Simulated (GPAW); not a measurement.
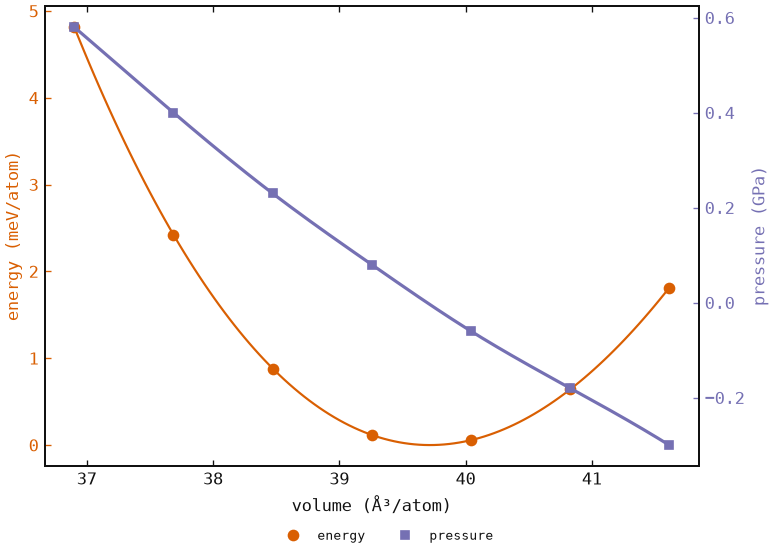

Plotted: energy and pressure against volume for Na, space group Im-3m (No. 229).

Cell as given: a = 3.708 Å, b = 3.708 Å, c = 3.708 Å, α = 109.47°, β = 109.47°, γ = 109.47°; 1 atom.

Computed with GPAW 26.7.0: PAW DFT in plane waves, on a grid or in atomic orbitals, no spin polarisation; energies at scaled volumes of the given cell, shape and fractions fixed, counted from the fit's minimum, third-order Birch-Murnaghan fit. Level: OLYP with D4.

k mesh 7×7×7; occupations Fermi–Dirac; smearing width 0.05 eV; potentials PAW data sets made by gpaw setup for the functional; wave cutoff 800 eV; program settings basis pw.

Give the fitted equation-of-state parameters.

A third-order Birch–Murnaghan fit gives V0 = 39.72 Å³/atom, B0 = 6.9 GPa and B′ = 3.6.

What does the pressure do across the range?

It falls from 0.58 GPa at volume 36.90 Å³/atom to −0.30 GPa at 41.61 Å³/atom, and changes sign near 39.71 Å³/atom.

Run time: the OLYP+D4 equation of state behind this took 35 s of wall time on one thread of Arm Neoverse V1. The host was shared with other jobs, which can slow a run.
